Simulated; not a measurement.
## Li: what the settings do to the optical spectrum

Aim: to see which settings the spectrum of Li depends on, and what each costs.

Program: an electronic-structure code. Level of theory: DFT, PBE, plane-wave PAW, default files, scalar-relativistic, independent-particle optical response without local fields. Results are calculated unless marked as measured.

## (1) The structure

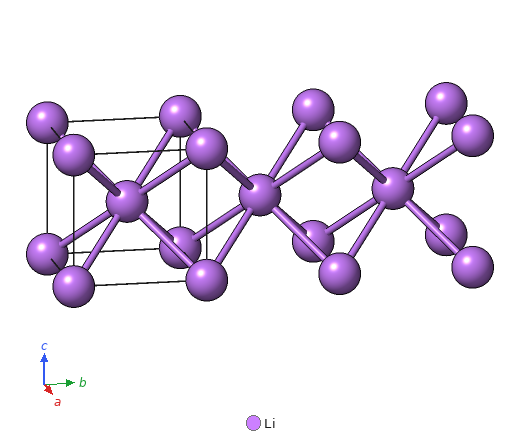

The cell as given, slightly off an axis (lithium purple). 1×3×1 cells are drawn. This picture shows the conventional cell, with its axes. Some periodic images of atoms are drawn too.

Coordinates:

```cif
data_structure
_symmetry_space_group_name_H-M 'Im-3m'
_symmetry_Int_Tables_number 229
_cell_length_a 3.5093
_cell_length_b 3.5093
_cell_length_c 3.5093
_cell_angle_alpha 90.000
_cell_angle_beta 90.000
_cell_angle_gamma 90.000
_cell_volume 43.22
loop_
_atom_site_label
_atom_site_type_symbol
_atom_site_symmetry_multiplicity
_atom_site_Wyckoff_symbol
_atom_site_fract_x
_atom_site_fract_y
_atom_site_fract_z
_atom_site_occupancy
Li1 Li 2 a 0.00000 0.00000 0.00000 1
```

## (2) Spectrum

With the density converged, the vertical transitions are summed over the zone.

input.yaml reads:

```yaml
crystal:
  lattice:
    - [-1.75465, 1.75465, 1.75465]
    - [1.75465, -1.75465, 1.75465]
    - [1.75465, 1.75465, -1.75465]
  atoms:
    - { symbol: Li, position: [0.0, 0.0, 0.0] }
kpoints:
  mp_grid: { grid: [12, 12, 12] }
scf:
  occupations: { method: fermi_dirac, width: 0.05 }
hamiltonian:
  xc: pbe
  pseudopotentials: { kind: paw }
output:
  optics:
    e_range: [0, 20]
    de: 0.05
    sigma: 0.15
    drude_damping: 0.05
    nscf_kmesh: { grid: [14, 14, 14] }
    bands: { spectra_wanted_up_to: 20 }
```

Run with:

```bash
$ dft run input.yaml --threads 4 --pin off --max-ram 8192MiB --backend cpu --events-out ev --progress --plain --runs-dir out
```

Numbers of over 12 decimals in the logs are rounded to 6 here.

What it wrote:

```text
[...]
Crystal: 1 atoms, lattice volume = 21.609 Å³
Basis set: ecut = 420 eV, 429 PW (Γ)
Bands: 6, of which v1, the nominal top of the filled ones, is band 2 counted from 1 (1 counted from 0)
[...]
Space group: Im-3m (ITA 229), of the structure as read, at distance tolerance 2.8e-5 Å
k-points: 72 of 1728
[...]
SCF 1 converged in 6 iterations: F = -204.681648 eV  dr2 = 4.17e-16
[...]
SCF converged after 6 iterations
Free energy (F): -204.681648 eV
[...]
Fermi energy:    0.815618 eV
[...]
(head of the table of spectra)
# intraband_term = drude
# n_periodic_directions = 3
# eps1_interband_at_0(xx yy zz xy xz yz) = 1.431816 1.431816 1.431816 -0.000000 0.000000 -0.000000
# eps1_interband_at_0_completed(xx yy zz) = 1.437201 1.437201 1.437201
# k_sum = mesh_cells
# eps2_relative_error = 0.0052
# drude_weight_relative_error = 0.0016
# eps1_interband_at_0_relative_error = 0.0041
# f_sum_interband_n_eff(xx yy zz) = 1.215853 1.215853 1.215853
# f_sum_interband_n_eff_momentum_only(xx yy zz) = 0.479946 0.479946 0.479946
# fermi_ev = 0.834134
# fermi_mp_grid = 14 14 14
# fermi_mp_shift = 0 0 0
# occupation_method = fermi_dirac
# smearing_width_ev = 5e-2
# drude_damping_ev = 5e-2
# drude_plasma_energy_squared_ev2(xx yy zz xy xz yz) = 43.198068 43.198068 43.198068 -0.000000 0.000000 -0.000000
# drude_plasma_energy_ev(xx yy zz) = 6.572524 6.572524 6.572524
# f_sum_intraband_n_eff(xx yy zz) = 0.676988 0.676988 0.676988
# f_sum_n_eff(xx yy zz) = 1.892841 1.892841 1.892841 of n_electrons = 3.000000
```

Run time: 2 s. Hardware: 4 threads of Intel Xeon Platinum 8488C (Sapphire Rapids), shared host; peak memory 0.72 GiB; 6.8 s of CPU time.

This step gave:

| Property | Result |
| --- | --- |
| main peak of the optical conductivity above 1 eV, first axis | 4.555 eV |
| centre of weight of the strongest loss peak in the window | 7.172 eV |
| Drude plasma energy, first axis | 6.573 eV |
| bands summed | 14 |
| spectra valid up to | 29.49 eV |
| program's estimate of the k-sum error in Im epsilon | 0.52 % |
| electrons in the f-sum | 1.893 |

Table of Im ε, any direction by photon energy; read off at these points:

```
photon energy (eV)  Im ε, any direction
                 1                 2.15
                 2                0.270
                 3                0.138
                 4                0.941
                 5                0.787
                 6                0.441
                 7                0.329
                 8                0.288
                 9                0.228
                10                0.190
                11                0.150
                12                0.140
                13                0.112
                14               0.0810
                15               0.0564
                16               0.0375
                17               0.0260
                18               0.0196
                19               0.0242
                20              0.00724
```

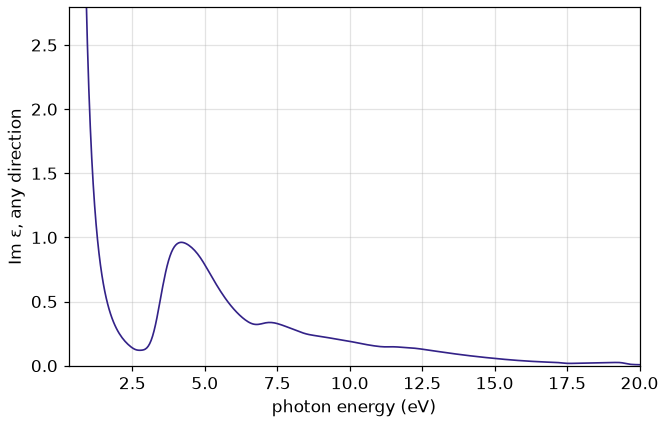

Im ε, any direction against photon energy.

## (3) Functional LDA

The cell stays as it is, so only the potential changes with the functional.

This step: DFT, LDA, plane-wave PAW, default files, scalar-relativistic, independent-particle optical response without local fields.

input.yaml: that of step 2 with these lines changed.

```diff
@@ -12,3 +12,3 @@
 hamiltonian:
-  xc: pbe
+  xc: lda
   pseudopotentials: { kind: paw }
```

What it wrote:

```text
[...]
Crystal: 1 atoms, lattice volume = 21.609 Å³
Basis set: ecut = 420 eV, 429 PW (Γ)
Bands: 6, of which v1, the nominal top of the filled ones, is band 2 counted from 1 (1 counted from 0)
[...]
k-points: 72 of 1728
[...]
SCF 1 converged in 6 iterations: F = -201.624713 eV  dr2 = 1.57e-15
[...]
SCF converged after 6 iterations
Free energy (F): -201.624713 eV
[...]
Fermi energy:    0.710837 eV
[...]
(head of the table of spectra)
# intraband_term = drude
# n_periodic_directions = 3
[...]
# eps1_interband_at_0_completed(xx yy zz) = 1.457982 1.457982 1.457982
# k_sum = mesh_cells
# eps2_relative_error = 0.0050
# drude_weight_relative_error = 0.0018
# eps1_interband_at_0_relative_error = 0.0039
# f_sum_interband_n_eff(xx yy zz) = 1.247612 1.247612 1.247612
# f_sum_interband_n_eff_momentum_only(xx yy zz) = 0.495741 0.495741 0.495741
# fermi_ev = 0.727432
# fermi_mp_grid = 14 14 14
# fermi_mp_shift = 0 0 0
# occupation_method = fermi_dirac
# smearing_width_ev = 5e-2
# drude_damping_ev = 5e-2
[...]
# drude_plasma_energy_ev(xx yy zz) = 6.512012 6.512012 6.512012
# f_sum_intraband_n_eff(xx yy zz) = 0.664580 0.664580 0.664580
# f_sum_n_eff(xx yy zz) = 1.912192 1.912192 1.912192 of n_electrons = 3.000000
```

Elapsed: 2 s, on 4 threads; peak memory 0.72 GiB.

Read-outs, printed or worked out from the files:

| Item | Value |
| --- | --- |
| main peak of the optical conductivity above 1 eV, first axis | 4.547 eV |
| centre of weight of the strongest loss peak in the window | 7.161 eV |
| Drude plasma energy, first axis | 6.512 eV |
| spectra valid up to | 29.50 eV |
| program's estimate of the k-sum error in Im epsilon | 0.5 % |
| electrons in the f-sum | 1.912 |

The runs together. The Im ε by photon energy; read off at these points:

```
photon energy (eV)  base run  functional LDA
                 1      2.15            2.12
                 2     0.270           0.265
                 3     0.138           0.141
                 4     0.941           0.985
                 5     0.787           0.821
                 6     0.441           0.459
                 7     0.329           0.353
                 8     0.288           0.302
                 9     0.228           0.243
                10     0.190           0.200
                11     0.150           0.159
                12     0.140           0.149
                13     0.112           0.116
                14    0.0810          0.0830
                15    0.0564          0.0566
                16    0.0375          0.0364
                17    0.0260          0.0197
                18    0.0196          0.0200
                19    0.0242          0.0249
                20   0.00724         0.00721
```

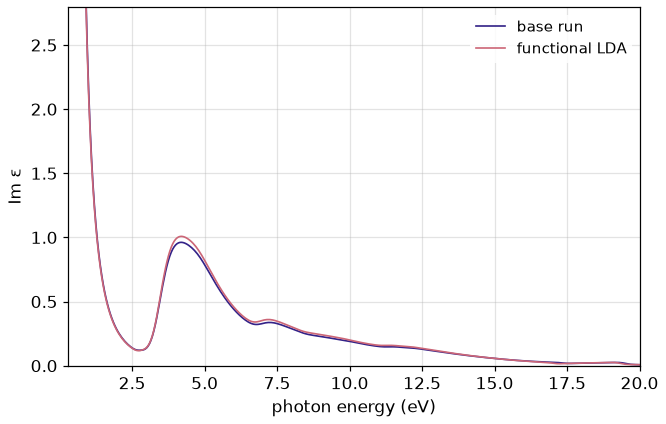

Im ε against photon energy.

The conductivity's main peak above 1 eV hardly moves (4.555 to 4.547 eV), the Drude plasma energy along the first axis goes from 6.57 to 6.51 eV and the centre of weight of the strongest loss peak hardly moves (7.172 to 7.161 eV), at about the same cost.

## (4) Functional r2SCAN

Against step 2, at the same geometry, the functional and the cutoff change.

One rung up from the GGA: a meta-GGA.

This step: DFT, r2SCAN, plane-wave PAW, default files, scalar-relativistic, independent-particle optical response without local fields.

input.yaml: that of step 3 with these lines changed.

```diff
@@ -12,3 +12,3 @@
 hamiltonian:
-  xc: lda
+  xc: r2scan
   pseudopotentials: { kind: paw }
```

Total energies of two functionals don't compare. The cutoff isn't typed and follows the default for these files.

What it wrote:

```text
[...]
Crystal: 1 atoms, lattice volume = 21.609 Å³
Basis set: ecut = 500 eV, 555 PW (Γ), exchange–correlation on 96×96×96 points (64 copies of the dense FFT grid, shifted against one another)
Bands: 6, of which v1, the nominal top of the filled ones, is band 2 counted from 1 (1 counted from 0)
[...]
k-points: 72 of 1728
[...]
SCF 1 converged in 6 iterations: F = -205.131122 eV  dr2 = 4.86e-12
[...]
SCF converged after 6 iterations
Free energy (F): -205.131122 eV
[...]
Fermi energy:    0.863758 eV
[...]
(head of the table of spectra)
# intraband_term = drude
# n_periodic_directions = 3
[...]
# eps1_interband_at_0_completed(xx yy zz) = 1.383300 1.383300 1.383300
# k_sum = mesh_cells
# eps2_relative_error = 0.0059
# drude_weight_relative_error = 0.0020
# eps1_interband_at_0_relative_error = 0.0043
# f_sum_interband_n_eff(xx yy zz) = 1.249831 1.249831 1.249831
# f_sum_interband_n_eff_momentum_only(xx yy zz) = 0.443978 0.443978 0.443978
# fermi_ev = 0.885457
# fermi_mp_grid = 14 14 14
# fermi_mp_shift = 0 0 0
# occupation_method = fermi_dirac
# smearing_width_ev = 5e-2
# drude_damping_ev = 5e-2
[...]
# drude_plasma_energy_ev(xx yy zz) = 6.894110 6.894110 6.894110
# f_sum_intraband_n_eff(xx yy zz) = 0.744858 0.744858 0.744858
# f_sum_n_eff(xx yy zz) = 1.994689 1.994689 1.994689 of n_electrons = 3.000000
```

Run time: 2.7 s. Hardware: 4 threads; peak memory 0.73 GiB.

This step gave:

* main peak of the optical conductivity above 1 eV, first axis: 4.937 eV
* centre of weight of the strongest loss peak in the window: 7.395 eV
* Drude plasma energy, first axis: 6.894 eV
* spectra valid up to: 31.92 eV
* program's estimate of the k-sum error in Im epsilon: 0.59 %
* electrons in the f-sum: 1.995

The runs together. Im ε against photon energy; read off at these points:

```
photon energy (eV)  base run  functional r2SCAN
                 1      2.15               2.37
                 2     0.270              0.297
                 3     0.138             0.0982
                 4     0.941              0.683
                 5     0.787              0.799
                 6     0.441              0.511
                 7     0.329              0.302
                 8     0.288              0.286
                 9     0.228              0.227
                10     0.190              0.186
                11     0.150              0.158
                12     0.140              0.128
                13     0.112              0.119
                14    0.0810              0.101
                15    0.0564             0.0769
                16    0.0375             0.0568
                17    0.0260             0.0402
                18    0.0196             0.0300
                19    0.0242             0.0263
                20   0.00724             0.0217
```

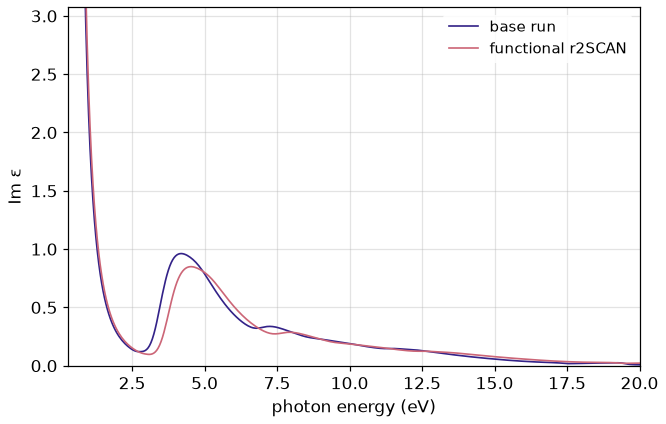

Im ε, plotted against photon energy.

The conductivity's main peak above 1 eV goes from 4.56 to 4.94 eV, the Drude plasma energy along the first axis goes from 6.57 to 6.89 eV and the centre of weight of the strongest loss peak goes from 7.17 to 7.40 eV, at 1.4 times the base run's time.

## (5) The ladder

Times are for 4 threads of Intel Xeon Platinum 8488C (Sapphire Rapids), shared host. The runs compared:

```
no.                run  Drude plasma energy, first axis (eV)  main peak of the optical conductivity above 1 eV, first axis (eV)  centre of weight of the strongest loss peak in the window (eV)   time  memory (GiB)
  1           spectrum                                 6.573                                                              4.555                                                           7.172    2 s          0.72
  2     functional LDA                                 6.512                                                              4.547                                                           7.161    2 s          0.72
  3  functional r2SCAN                                 6.894                                                              4.937                                                           7.395  2.7 s          0.73
```

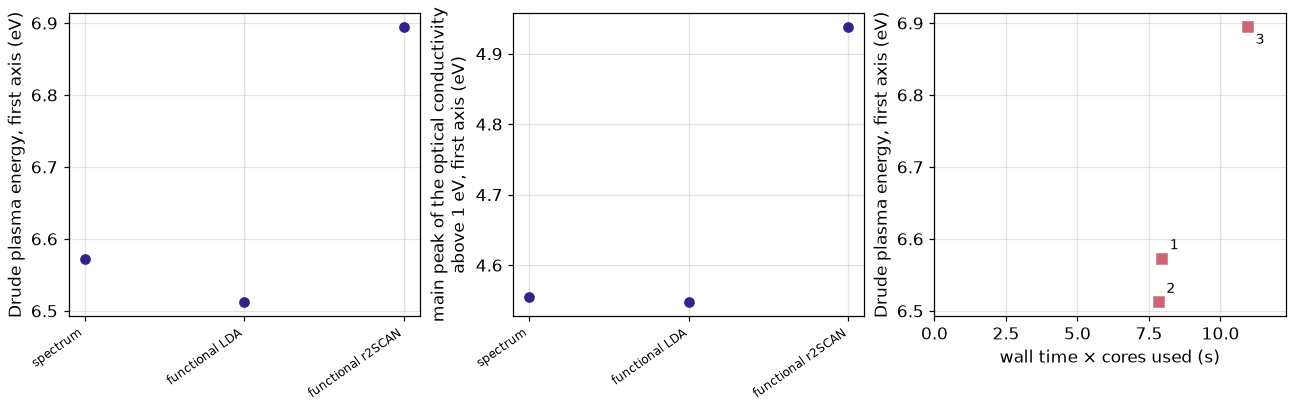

The series as plots; the last panel sets the first result against cost, with the runs numbered as in the table.

## (6) What came out

- main peak of the optical conductivity above 1 eV, first axis: 4.56 eV
- Drude plasma energy, first axis: 6.57 eV
- centre of weight of the strongest loss peak in the window, first axis: 7.17 eV

The Drude plasma energy along the first axis moves most in “functional r2SCAN” (+5 %). It changes by under 1 % in “functional LDA”. Along x the bare Drude plasma energy is 6.6 eV; Re ε first rises through zero at 6.79 eV. Across the runs of step 5 the Drude plasma energy, first axis runs from 6.51 eV (functional LDA) to 6.89 eV (functional r2SCAN). In the base run ε includes the program's bounded estimate of what the bands above those summed add. The carriers' damping of 0.05 eV is typed, not computed; at 0.8 eV the carriers give 100 % of Im ε along the first axis; the rest comes from the sum over bands, which at low energy also holds close bands and the noise of the mesh. The Fermi-Dirac width of 0.05 eV acts as an electron temperature of 580 K in the carriers' term.

[Logs are printed without paths, hosts, clocks, repeated set-up lines and the standing remarks that a program may print on its own settings, such as how far it seeks lower states.]

[Hosts, paths, dates, database ids (printed as entryN), source tags and the programs' standing remarks are cut or masked in the printed files.]
